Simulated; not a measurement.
In doubt: masses and optical values from hybrid runs of this build are listed as unsure (in some of the runs), which bears on the screening that GW takes from such a start.

BaZrO3 (Pm-3m), computed twice by G0W0.

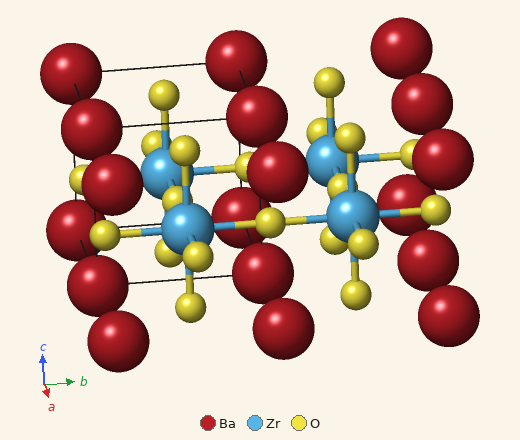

The structure (barium red, zirconium blue, oxygen yellow). 2×2×1 cells are drawn. Some periodic images of atoms are drawn too.

Symmetry: Pm-3m, No. 221, cubic system. Conventional cell: a = 4.191 Å, b = 4.191 Å, c = 4.191 Å, α = 90.00°, β = 90.00°, γ = 90.00°. Ba has 12 O at 2.96 Å nearest. Nearest to Zr lie 6 O at 2.10 Å. Nearest to O lie 2 Zr at 2.10 Å and 4 Ba at 2.96 Å. Farther neighbours and most contacts between anions are not listed.

```cif
data_structure
_symmetry_space_group_name_H-M 'P 1'
_symmetry_Int_Tables_number 1
_cell_length_a 4.1913
_cell_length_b 4.1913
_cell_length_c 4.1913
_cell_angle_alpha 90.000
_cell_angle_beta 90.000
_cell_angle_gamma 90.000
_cell_volume 73.63
loop_
_atom_site_label
_atom_site_type_symbol
_atom_site_fract_x
_atom_site_fract_y
_atom_site_fract_z
_atom_site_occupancy
Ba1 Ba 0.00000 0.00000 0.00000 1
Zr2 Zr 0.50000 0.50000 0.50000 1
O3 O 0.00000 0.50000 0.50000 1
O4 O 0.50000 0.00000 0.50000 1
O5 O 0.50000 0.50000 0.00000 1
```

The cell and positions come from the Crystallography Open Database and are kept as given unless a step says otherwise. Spin-orbit coupling is left out unless a run names it. PAW set soft_2, made with PBE.

The first (start HSE06, 4×4×4 mesh, 219 empty bands, screening to 120 eV; 1 × NVIDIA H100 80GB HBM3 (shared by 3 runs) with 3 threads of AMD EPYC 7R13 (Zen 3), shared host) gave, on its mesh: starting gap 4.71 eV, G0W0 gap 5.19 eV, RPA ε∞ (mean) 3.78, 40 s.

**Question.** The second changes start from HSE06 to r2SCAN. What does it give?

It gave: starting gap 3.75 eV, G0W0 gap 4.80 eV, RPA ε∞ (mean) 4.25, 11 s. The G0W0 gap moves by −0.39 eV, −0.96 eV from the start and +0.57 eV from the correction. Σc changes by +0.26 eV at the valence top and −0.18 eV at the conduction bottom, and Σx − Vxc between them by +1.01 eV.

Limits: not at the basis limit; no spin-orbit coupling; coarse k mesh.

[Paths, hosts, dates, memory and timing lines, banners, echoed tables and standing remarks are left out of the program output.]

[Logs are printed without paths, hosts, clocks, repeated set-up lines and the standing remarks that a program may print on its own settings, such as how far it seeks lower states.]

[Runs of the session that timed out or met a known fault of the program may be left out.]

[Cells called generated may have been cut or substituted from an entry of the Crystallography Open Database or the Materials Project.]

[Hosts, paths, dates, database ids (printed as entryN), source tags and the programs' standing remarks are cut or masked in the printed files.]
